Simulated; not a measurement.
Run report: C₇H, single-point calculation

C₇H (slab, 8 atoms in the cell), computed with DFT, PBE, dispersion d3bj, plane waves, PAW, spin-polarised.

The structure derives from an entry of the Crystallography Open Database. Some settings of this run were made unusual or wrong on purpose.

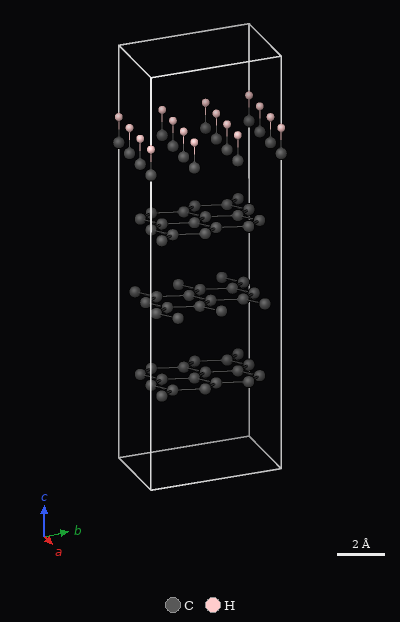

**Figure 1.** The input geometry (ball-and-stick view of the 3 × 3 repeat of the cell, with the vacuum cut short, seen slightly off an axis).

## Input file
```yaml
crystal:
  lattice:
    - [2.4656258772, 0.0, 0.0]
    - [-1.2328129386, 2.1341717661, 0.0]
    - [0.0, 0.0, 26.8842702874]
  atoms:
    - { symbol: C, position: [0.6666996622, 0.3333993245, 0.3161700098] }
    - { symbol: C, position: [0.3333003378, 0.6666006755, 0.3161700098] }
    - { symbol: C, position: [0.1668122042, 0.3336244085, 0.441966351] }
    - { symbol: C, position: [0.8331877958, 0.6663755915, 0.441966351] }
    - { symbol: C, position: [0.6666053002, 0.3332106004, 0.569250092] }
    - { symbol: C, position: [0.3333946998, 0.6667893996, 0.569250092] }
    - { symbol: C, position: [1.0, 1.0, 0.6858995582], spin: 1.0 }
    - { symbol: H, position: [1.0, 1.0, 0.7276706771] }
basis:
  ecutwfc: 420
kpoints:
  mp_grid: { grid: [1, 1, 1] }
hamiltonian:
  xc: pbe
  dispersion: d3bj
scf:
  occupations: { method: gaussian, width: 0.05 }
  max_iter: 80
output:
  forces: true
  eigenvalues: true
magnetization:
  spin_polarized: true
efield:
  axis: 3
  dipole_correction: true
  ramp_width: 0.04
```

Machine: 1 thread of AMD EPYC (Zen 3), 24 GiB of memory available, shared host.

Launch command:
```bash
dft run input.yaml --threads 1 --pin off --max-ram 2560MiB --backend cpu --events-out ev --progress --plain --runs-dir out
```

## Output
```
Engine: dft, x86_64-unknown-linux-gnu
Pseudopotentials: kind: paw
Pseudopotential: C, paw, valence charge 4, recommended cutoff 420 eV (normal), C.paw
Pseudopotential: H, paw, valence charge 1, recommended cutoff 420 eV (normal), H.paw
Functional definition: PBE
  parameter kappa = 0.804
  parameter beta = 0.06672455060314922
  exchange = pbe_x(kappa = kappa, mu = beta*pi^2/3)
  correlation = pbe_c(beta = beta)
Crystal: 8 atoms, lattice volume = 141.467 Å³
Basis set: ecut = 420 eV, 2687 PW (Γ), exchange–correlation on 36×36×360 points (8 copies of the dense FFT grid, shifted against one another)
Bands: 23, of which v1, the nominal top of the filled ones, is band 15 counted from 1 (14 counted from 0)
Symmetry: 4 space group operations
k-points: 1
Non-local potential: C, projectors of the file, l = 0: 2, l = 1: 2, l = 2: 1
Non-local potential: H, projectors of the file, l = 0: 2, l = 1: 1
PAW form: soft (Blöchl's): semilocal exchange-correlation on the pseudo side does not see the compensation charge
PAW one-centre angular grid: C, 110 points (default); XC on 64 Gauss nodes
PAW one-centre angular grid: H, 110 points (default); XC on 64 Gauss nodes
Starting moments: Σ|m| = 1 μB on 1 of 8 sites
Initial wavefunctions: pseudopotential atomic-orbital guess
Functional: x = pbe(κ = 0.804, μ = 0.2195149727645171), c = pbe(β = 0.06672455060314922)
SCF iter   1: F=—  HF=-1756.853858 eV  |F-HF|=—  |Δ(HF+E_count)|=         —  Δρ=7.64e-2 (↑7.64e-2 ↓6.83e-2)  dr2=2.67e1  dr2_m=2.76e-1  M=1.000 μB ∫|m|=1.003 μB  β_m=0.30  ethr=3.10e-3  p=-0.000 e·Å  D=-2.92e-7 V/Å  ΔV_dip=0.00 eV  dr2_dipole=3.84e-1  V_vac-E_F(+/−)=2.82/2.82 eV  ⟨swp⟩=6.5  Hψ=221  notcnv=0
efield: sawtooth ramp at fractional position 0.0019 (placed from the atoms, in the widest stretch of the axis that holds none; the zero of the levels goes with the place), width 0.0400; the density the first Hamiltonian is built on has a dipole p = -0.000 e·Å; the dipole correction subtracts the counter field D = -2.92e-7 V/Å, which shifts the + side's vacuum level by +0.00 eV against the − side's; the planar-averaged density in the ramp window peaks in size at 1.4e-6 e/Å³
preconditioner: auto → none  [insulator: Δε(μ)=0.321 eV  Ē_g=12.355 eV  σ=0.050 eV  W_gap=1.00  n_scr=16 (ndim 8)  ℏωp=15.0 eV  f_vac=0.465  D(μ)=0.00/eV (n_scr^D=0)  ε∞_Penn≈2.5]
SCF iter   2: F=—  HF=-1754.925194 eV  |F-HF|=—  |Δ(HF+E_count)|=    1.93e0  Δρ=5.38e-2 (↑5.38e-2 ↓4.59e-2)  dr2=1.23e1  dr2_m=4.02e-1  M=1.000 μB ∫|m|=1.027 μB  β_m=1.00  ethr=3.10e-3  p=-0.233 e·Å  D=-2.97e-1 V/Å  ΔV_dip=8.00 eV  dr2_dipole=4.45e-1  V_vac-E_F(+/−)=15.08/7.08 eV  ⟨swp⟩=6.0  Hψ=149  notcnv=0  defer=6  κ⁻¹=1.0e0(r=1)
preconditioner: auto → LDOS  [metal: Δε(μ)=0.005 eV  Ē_g=14.514 eV  σ=0.050 eV  W_gap=0.05  n_scr=16 (ndim 8)  ℏωp=16.8 eV  f_vac=0.448  D(μ)=22.52/eV (n_scr^D=368)]
spin=Collinear: LDOS preconditioning applied to the charge; magnetization (m = ρ↑ − ρ↓) channel mixes plain (no charge-response kernel on spin).
SCF iter   3: F=—  HF=-1752.899611 eV  |F-HF|=—  |Δ(HF+E_count)|=    2.03e0  Δρ=4.08e-2 (↑4.08e-2 ↓3.39e-2)  dr2=6.40e0  dr2_m=1.36e-1  M=1.000 μB ∫|m|=1.052 μB  β_m=1.00  ethr=3.10e-3  p=-0.145 e·Å  D=-1.86e-1 V/Å  ΔV_dip=5.00 eV  dr2_dipole=2.67e-1  V_vac-E_F(+/−)=10.95/5.95 eV  ⟨swp⟩=4.5  Hψ=98  notcnv=0  defer=7  κ⁻¹=2.2e-2(r=2)
SCF iter   4: F=—  HF=-1752.134107 eV  |F-HF|=—  |Δ(HF+E_count)|=   7.66e-1  Δρ=5.22e-2 (↑5.22e-2 ↓1.13e-2)  dr2=2.34e1  dr2_m=8.13e-1  M=0.953 μB ∫|m|=0.982 μB  β_m=0.30  ethr=3.10e-3  p=0.085 e·Å  D=1.09e-1 V/Å  ΔV_dip=-2.94 eV  dr2_dipole=3.28e0  V_vac-E_F(+/−)=2.13/5.07 eV  ⟨swp⟩=8.0  Hψ=148  notcnv=0  defer=2  κ⁻¹=4.9e-3(r=3)
SCF iter   5: F=—  HF=-1751.114020 eV  |F-HF|=—  |Δ(HF+E_count)|=    1.02e0  Δρ=2.88e-2 (↑2.88e-2 ↓8.35e-3)  dr2=8.29e-1  dr2_m=3.07e-1  M=1.000 μB ∫|m|=1.047 μB  β_m=1.00  ethr=3.10e-3  p=-0.036 e·Å  D=-4.59e-2 V/Å  ΔV_dip=1.23 eV  dr2_dipole=6.15e-2  V_vac-E_F(+/−)=5.55/4.31 eV  ⟨swp⟩=5.0  Hψ=112  notcnv=0  defer=4  κ⁻¹=3.0e-4(r=4)
SCF iter   6: F=—  HF=-1751.473899 eV  |F-HF|=—  |Δ(HF+E_count)|=   3.60e-1  Δρ=1.35e-2 (↑1.35e-2 ↓3.93e-3)  dr2=9.70e-1  dr2_m=3.97e-2  M=1.000 μB ∫|m|=1.079 μB  β_m=1.00  ethr=2.86e-3  p=-0.049 e·Å  D=-6.29e-2 V/Å  ΔV_dip=1.69 eV  dr2_dipole=7.36e-2  V_vac-E_F(+/−)=7.11/5.41 eV  ⟨swp⟩=4.0  Hψ=99  notcnv=0  defer=4  κ⁻¹=6.9e-5(r=5)
SCF iter   7: F=—  HF=-1751.409171 eV  |F-HF|=—  |Δ(HF+E_count)|=   6.47e-2  Δρ=8.97e-3 (↑8.97e-3 ↓2.71e-3)  dr2=6.42e-1  dr2_m=1.59e-2  M=1.000 μB ∫|m|=1.079 μB  β_m=1.20  ethr=2.86e-3  p=-0.035 e·Å  D=-4.49e-2 V/Å  ΔV_dip=1.21 eV  dr2_dipole=5.42e-2  V_vac-E_F(+/−)=6.48/5.27 eV  ⟨swp⟩=3.0  Hψ=65  notcnv=0  defer=4
Mixer restart at iter 7: flushing history
spin-set hold released at iteration 7 (site moments contracting): the magnetisation degrees of freedom join the quasi-Newton model from the next iteration; the mixer history was flushed
SCF iter   8: F=—  HF=-1751.186155 eV  |F-HF|=—  |Δ(HF+E_count)|=   2.23e-1  Δρ=4.34e-3 (↑3.59e-3 ↓4.34e-3)  dr2=8.89e-2  dr2_m=6.65e-4  M=1.000 μB ∫|m|=1.085 μB  β_m=0.33  ethr=2.21e-3  p=0.052 e·Å  D=6.68e-2 V/Å  ΔV_dip=-1.80 eV  dr2_dipole=3.55e-4  V_vac-E_F(+/−)=3.66/5.45 eV  ⟨swp⟩=5.5  Hψ=172  notcnv=0  defer=2
density mixer auto → msr1: a metal under ldos (density of states about μ 1.03 of a free-electron gas's, 16 screened modes)
SCF iter   9: F=—  HF=-1751.184106 eV  |F-HF|=—  |Δ(HF+E_count)|=   2.05e-3  Δρ=3.10e-3 (↑2.57e-3 ↓3.10e-3)  dr2=2.40e-2  dr2_m=6.00e-3  M=1.000 μB ∫|m|=1.064 μB  β_m=0.42  ethr=3.07e-4  p=0.060 e·Å  D=7.66e-2 V/Å  ΔV_dip=-2.06 eV  dr2_dipole=9.75e-4  V_vac-E_F(+/−)=2.86/4.92 eV  ⟨swp⟩=3.5  Hψ=92  notcnv=0  defer=2
SCF iter  10: F=—  HF=-1751.208800 eV  |F-HF|=—  |Δ(HF+E_count)|=   2.47e-2  Δρ=2.40e-3 (↑2.40e-3 ↓1.44e-3)  dr2=4.86e-2  dr2_m=3.47e-4  M=1.000 μB ∫|m|=1.079 μB  β_m=0.48  ethr=8.27e-5  p=0.042 e·Å  D=5.43e-2 V/Å  ΔV_dip=-1.46 eV  dr2_dipole=6.67e-3  V_vac-E_F(+/−)=3.18/4.64 eV  ⟨swp⟩=5.5  Hψ=117  notcnv=0  defer=3
SCF iter  11: F=—  HF=-1751.212494 eV  |F-HF|=—  |Δ(HF+E_count)|=   3.69e-3  Δρ=1.60e-2 (↑1.60e-2 ↓8.53e-4)  dr2=1.15e0  dr2_m=9.04e-2  M=1.000 μB ∫|m|=1.034 μB  β_m=0.30  ethr=8.27e-5  p=0.079 e·Å  D=1.02e-1 V/Å  ΔV_dip=-2.73 eV  dr2_dipole=1.59e-1  V_vac-E_F(+/−)=2.39/5.12 eV  ⟨swp⟩=7.0  Hψ=91  notcnv=0  defer=3  recentre
SCF iter  12: F=—  HF=-1751.208149 eV  |F-HF|=—  |Δ(HF+E_count)|=   4.34e-3  Δρ=2.40e-3 (↑2.40e-3 ↓4.57e-4)  dr2=3.38e-2  dr2_m=1.29e-3  M=1.000 μB ∫|m|=1.074 μB  β_m=0.20  ethr=8.27e-5  p=0.052 e·Å  D=6.67e-2 V/Å  ΔV_dip=-1.79 eV  dr2_dipole=4.09e-3  V_vac-E_F(+/−)=2.93/4.73 eV  ⟨swp⟩=5.5  Hψ=119  notcnv=0  defer=3
SCF iter  13: F=—  HF=-1751.205815 eV  |F-HF|=—  |Δ(HF+E_count)|=   2.33e-3  Δρ=6.31e-4 (↑6.31e-4 ↓9.98e-5)  dr2=2.49e-3  dr2_m=1.04e-4  M=1.000 μB ∫|m|=1.061 μB  β_m=0.31  ethr=8.27e-5  p=0.059 e·Å  D=7.55e-2 V/Å  ΔV_dip=-2.03 eV  dr2_dipole=2.94e-4  V_vac-E_F(+/−)=2.72/4.75 eV  ⟨swp⟩=3.5  Hψ=60  notcnv=0  defer=3
SCF iter  14: F=—  HF=-1751.205855 eV  |F-HF|=—  |Δ(HF+E_count)|=   4.01e-5  Δρ=5.75e-4 (↑5.75e-4 ↓4.12e-5)  dr2=1.68e-3  dr2_m=1.10e-4  M=1.000 μB ∫|m|=1.060 μB  β_m=0.35  ethr=8.58e-6  p=0.061 e·Å  D=7.75e-2 V/Å  ΔV_dip=-2.08 eV  dr2_dipole=1.83e-4  V_vac-E_F(+/−)=2.67/4.76 eV  ⟨swp⟩=2.0  Hψ=52  notcnv=0  defer=3
SCF iter  15: F=—  HF=-1751.205914 eV  |F-HF|=—  |Δ(HF+E_count)|=   5.91e-5  Δρ=9.21e-4 (↑9.21e-4 ↓2.14e-5)  dr2=3.82e-3  dr2_m=2.71e-4  M=1.000 μB ∫|m|=1.055 μB  β_m=0.31  ethr=5.81e-6  p=0.062 e·Å  D=7.94e-2 V/Å  ΔV_dip=-2.13 eV  dr2_dipole=4.60e-4  V_vac-E_F(+/−)=2.62/4.76 eV  ⟨swp⟩=1.5  Hψ=44  notcnv=0  defer=3  recentre
SCF iter  16: F=—  HF=-1751.205842 eV  |F-HF|=—  |Δ(HF+E_count)|=   7.21e-5  Δρ=2.44e-4 (↑2.44e-4 ↓2.65e-5)  dr2=3.19e-4  dr2_m=1.94e-5  M=1.000 μB ∫|m|=1.059 μB  β_m=0.35  ethr=5.81e-6  p=0.061 e·Å  D=7.81e-2 V/Å  ΔV_dip=-2.10 eV  dr2_dipole=3.27e-5  V_vac-E_F(+/−)=2.65/4.75 eV  ⟨swp⟩=1.0  Hψ=43  notcnv=0  defer=3
SCF iter  17: F=—  HF=-1751.205857 eV  |F-HF|=—  |Δ(HF+E_count)|=   1.45e-5  Δρ=3.05e-4 (↑3.05e-4 ↓1.10e-5)  dr2=4.37e-4  dr2_m=3.01e-5  M=1.000 μB ∫|m|=1.057 μB  β_m=0.40  ethr=1.10e-6  p=0.061 e·Å  D=7.86e-2 V/Å  ΔV_dip=-2.11 eV  dr2_dipole=5.29e-5  V_vac-E_F(+/−)=2.64/4.75 eV  ⟨swp⟩=2.0  Hψ=76  notcnv=0  defer=3
SCF iter  18: F=—  HF=-1751.205855 eV  |F-HF|=—  |Δ(HF+E_count)|=   1.89e-6  Δρ=1.76e-4 (↑1.76e-4 ↓8.06e-6)  dr2=1.49e-4  dr2_m=9.60e-6  M=1.000 μB ∫|m|=1.057 μB  β_m=0.39  ethr=1.10e-6  p=0.061 e·Å  D=7.85e-2 V/Å  ΔV_dip=-2.11 eV  dr2_dipole=1.84e-5  V_vac-E_F(+/−)=2.64/4.75 eV  ⟨swp⟩=1.0  Hψ=43  notcnv=0  defer=3
SCF iter  19: F=—  HF=-1751.205857 eV  |F-HF|=—  |Δ(HF+E_count)|=   2.01e-6  Δρ=4.09e-6 (↑3.83e-6 ↓4.09e-6)  dr2=8.62e-8  dr2_m=3.08e-9  M=1.000 μB ∫|m|=1.058 μB  β_m=0.23  ethr=3.45e-10  p=0.061 e·Å  D=7.83e-2 V/Å  ΔV_dip=-2.10 eV  dr2_dipole=1.83e-9  V_vac-E_F(+/−)=2.64/4.75 eV  ⟨swp⟩=19.5  Hψ=296  notcnv=0
SCF iter  20: F=—  HF=-1751.205858 eV  |F-HF|=—  |Δ(HF+E_count)|=   1.20e-6  Δρ=4.74e-6 (↑4.74e-6 ↓2.25e-6)  dr2=7.66e-8  dr2_m=1.03e-8  M=1.000 μB ∫|m|=1.058 μB  β_m=0.61  ethr=2.97e-10  p=0.061 e·Å  D=7.83e-2 V/Å  ΔV_dip=-2.11 eV  dr2_dipole=8.73e-9  V_vac-E_F(+/−)=2.64/4.75 eV  ⟨swp⟩=8.5  Hψ=208  notcnv=0
SCF iter  21: F=—  HF=-1751.205858 eV  |F-HF|=—  |Δ(HF+E_count)|=   3.84e-7  Δρ=4.24e-6 (↑4.24e-6 ↓1.14e-6)  dr2=8.13e-8  dr2_m=7.51e-9  M=1.000 μB ∫|m|=1.058 μB  β_m=0.81  ethr=2.64e-10  p=0.061 e·Å  D=7.83e-2 V/Å  ΔV_dip=-2.11 eV  dr2_dipole=9.47e-9  V_vac-E_F(+/−)=2.64/4.75 eV  ⟨swp⟩=8.5  Hψ=187  notcnv=0
iter 22 met the thresholds in force, and the SCF goes on: an eigenvalue changes by 54.50 meV, over its tolerance of 0.50 meV (output.eigenvalues, Limitations)
SCF iter  22: F=-1751.205859 eV  HF=-1751.205859 eV  |F-HF|=8.83e-8  |Δ(HF+E_count)|=   2.14e-7  Δρ=2.22e-6 (↑2.22e-6 ↓3.89e-7)  dr2=2.54e-8  dr2_m=1.92e-9  M=1.000 μB ∫|m|=1.058 μB  β_m=0.80  ethr=2.64e-10  p=0.061 e·Å  D=7.83e-2 V/Å  ΔV_dip=-2.11 eV  dr2_dipole=4.57e-9  V_vac-E_F(+/−)=2.64/4.75 eV  ⟨swp⟩=9.5  Hψ=192  notcnv=0
iter 23 met the thresholds in force, and the SCF goes on: an eigenvalue changes by 33.35 meV, over its tolerance of 0.50 meV (output.eigenvalues, Limitations)
SCF iter  23: F=-1751.205859 eV  HF=-1751.205859 eV  |F-HF|=2.46e-8  |Δ(HF+E_count)|=   7.68e-8  Δρ=1.34e-6 (↑1.34e-6 ↓1.94e-7)  dr2=1.17e-8  dr2_m=6.26e-10  M=1.000 μB ∫|m|=1.058 μB  β_m=1.00  ethr=8.76e-11  p=0.061 e·Å  D=7.83e-2 V/Å  ΔV_dip=-2.11 eV  dr2_dipole=2.76e-10  V_vac-E_F(+/−)=2.64/4.75 eV  ⟨swp⟩=7.0  Hψ=189  notcnv=0
Mixer restart at iter 23: flushing history
SCF iter  24: F=-1751.205850 eV  HF=-1751.205859 eV  |F-HF|=8.84e-6  |Δ(HF+E_count)|=   2.79e-7  Δρ=4.53e-5 (↑4.53e-5 ↓1.53e-6)  dr2=1.04e-5  dr2_m=6.54e-7  M=1.000 μB ∫|m|=1.058 μB  β_m=1.00  ethr=4.04e-11  p=0.061 e·Å  D=7.84e-2 V/Å  ΔV_dip=-2.11 eV  dr2_dipole=1.19e-6  V_vac-E_F(+/−)=2.64/4.75 eV  ⟨swp⟩=2.0  Hψ=67  notcnv=0  κ⁻¹=1.0e0(r=1)
iter 25 met the thresholds in force, and the SCF goes on: an eigenvalue changes by 1.95 meV, over its tolerance of 0.50 meV (output.eigenvalues, Limitations)
SCF iter  25: F=-1751.205859 eV  HF=-1751.205859 eV  |F-HF|=2.93e-8  |Δ(HF+E_count)|=   2.44e-7  Δρ=2.82e-6 (↑2.82e-6 ↓2.78e-7)  dr2=3.26e-8  dr2_m=2.52e-9  M=1.000 μB ∫|m|=1.058 μB  β_m=1.00  ethr=4.04e-11  p=0.061 e·Å  D=7.83e-2 V/Å  ΔV_dip=-2.11 eV  dr2_dipole=6.93e-9  V_vac-E_F(+/−)=2.64/4.75 eV  ⟨swp⟩=6.0  Hψ=176  notcnv=0  κ⁻¹=2.2e-4(r=2)
SCF iter  26: F=-1751.205859 eV  HF=-1751.205859 eV  |F-HF|=2.31e-8  |Δ(HF+E_count)|=   1.42e-9  Δρ=2.45e-6 (↑2.45e-6 ↓2.66e-8)  dr2=2.79e-8  dr2_m=1.95e-9  M=1.000 μB ∫|m|=1.058 μB  ethr=4.04e-11  p=0.061 e·Å  D=7.83e-2 V/Å  ΔV_dip=-2.11 eV  dr2_dipole=3.03e-9  V_vac-E_F(+/−)=2.64/4.75 eV  ⟨swp⟩=1.5  Hψ=113  notcnv=0
SCF 1 converged in 26 iterations: F = -1751.205859 eV  dr2 = 2.79e-8
  greatest PAW one-centre occupation: 0.958 electrons in one spin orbital (limit 2), on the C atom at site 6 (counted from 0), in its partial waves of l = 1
```

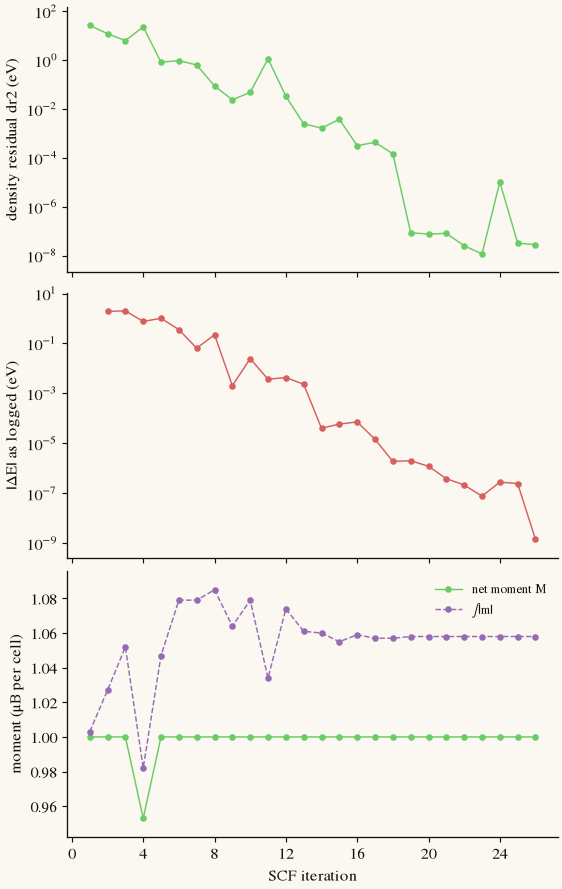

**Figure 2.** Convergence of the self-consistent field: density residual dr2, size of the energy change and magnetic moment against the SCF iteration. The residual falls unevenly and jumps up by a factor of two or more 5 times on the way down. The net moment stays at 1.0 μB per cell.

```
SCF converged after 26 iterations
an eigenvalue changed by more than its tolerance at an iteration that met the thresholds in force, so the SCF went on 3 times, its first undamped step at iteration 23: the last check found none over its tolerance
Magnetization: 1.0000 μB (15.0000 up, 14.0000 down)
Absolute magnetization: 1.0570 μB (∫|ρ↑−ρ↓|, with the PAW one-centre terms)
Spin contamination: 0.0033 ħ² per cell (⟨S²⟩ above its minimum at these occupations)
Per-site moments (μB) at R_I (Å): [(-1.910320815651871e-7, 0.5870134257773875), (-1.9103208155235054e-7, 0.5870134257773875), (-7.934275893876362e-6, 0.5868728669979367), (-7.934275893884255e-6, 0.5868728669979367), (-0.00029835549702271767, 0.5866811408196003), (-0.00029835549702271323, 0.5866811408196003), (0.3557041864368418, 0.4632317459198229), (-0.0004474683794255944, 0.4632317459198229)]
Free energy (F): -1751.205859 eV
Harris-Foulkes:  -1751.205859 eV  (|F-HF|=2.31e-8)
Internal energy: -1751.200406 eV  (E = F + TS)
E sigma→0 (E₀):  -1751.203132 eV
Entropy (-TS):   -0.005453 eV (-0.682 meV/atom)
Fermi energy:    1.503406 eV
Dipole field:    D = 0.078422 V/Å  (p = 0.061310 e·Å, saw-weighted, corrected)
Work function:   Φ+ = 2.6424 eV   Φ− = 4.7509 eV
Levels:          The Fermi level and band energies are counted from a zero that moves with the ramp; work functions are not
--- Per-component energies (eV) ---
  E_band       = -194.274890
  E_kinetic    = 685.825797
  E_local      = -19628.625158  (includes V_loc(G=0)·N_el)
  E_nonlocal   = 184.043969
  E_hartree    = 9517.848201
  E_xc         = -335.208228
  E_vxc        = -414.829436  (∫ρ·V_xc dr)
  E_paw        = -703.883012  (= ΣΔE_a)
  E_vpaw       = -58.575297  (= ΣTr[D̂ρ^β])
  E_aug_tail   = -0.001085  (compensation charges beyond the density's cutoff)
  E_efield     = 0.002404  (sawtooth field / dipole correction)
  E_vefield    = 2.208693  (∫n·V_field dr)
  E_ewald      = 8529.818097
  E_disp       = -1.021391  (pairwise vdW)
  E_smearing   = -0.005453  (= −TS)
  E_closure    = 0.000000  (closes the sum)
  Σ components = -1751.205859   (vs F -1751.205859, Δ=0.00e0)
--- Forces (eV/Å), atoms counted from 1 ---
  atom   1  C      0.00000000    -0.01488260    -0.10578252
  atom   2  C      0.00000000     0.01488260    -0.10578252
  atom   3  C      0.00000000    -0.12373366     0.02004305
  atom   4  C      0.00000000     0.12373366     0.02004305
  atom   5  C      0.00000000     0.07316203    -0.08682706
  atom   6  C      0.00000000    -0.07316203    -0.08682706
  atom   7  C      0.00000000     0.00000000    -4.06133719
  atom   8  H      0.00000000     0.00000000     4.40650981
  max |Σ_I F_I| component: 3.95e-5 eV/Å
--- Band table (eV) ---
  k-point 0 ↑: bands = ["-17.6726", "-17.5633", "-17.4509", "-16.3396", "-7.4671", "-6.4972", "-5.7735", "-5.1228", "-0.8254", "-0.8175", "-0.8017", "-0.7796", "-0.7663", "-0.7558", "1.4393", "1.5675", "2.5531", "3.9820", "5.2282", "5.5718", "6.3692", "7.4041", "7.9091"]
  k-point 0 ↓: bands = ["-17.6722", "-17.5626", "-17.4507", "-15.2602", "-7.1372", "-6.4527", "-5.7089", "-5.0932", "-0.8255", "-0.8182", "-0.8023", "-0.7796", "-0.7663", "-0.7558", "1.8713", "3.4053", "4.5067", "5.2533", "5.7561", "5.8383", "6.4200", "7.5515", "8.0590"]
```

## Outcome

| quantity | value |
| --- | --- |
| outcome | converged |
| electrons treated | 29 |
| free energy | −1751.2059 eV |
| Fermi energy | 1.503 eV |
| gap on the k-point mesh | 0.13 eV |
| net moment of the cell | 1.00 μB |
| integrated absolute moment | 1.06 μB |
| largest force (length of the vector) | 4.407 eV/Å |
| wall time | 3.1 s |
| peak memory | 0.34 GiB |

## What went wrong

The input was spoiled on purpose: one k-point for a small cell (`kpoints.mp_grid.grid`). One point cannot sample the zone of a small cell. The run converged all the same; its numbers are those of the faulty input and shouldn't be used. The program warns: the state was not tested for a lower one.
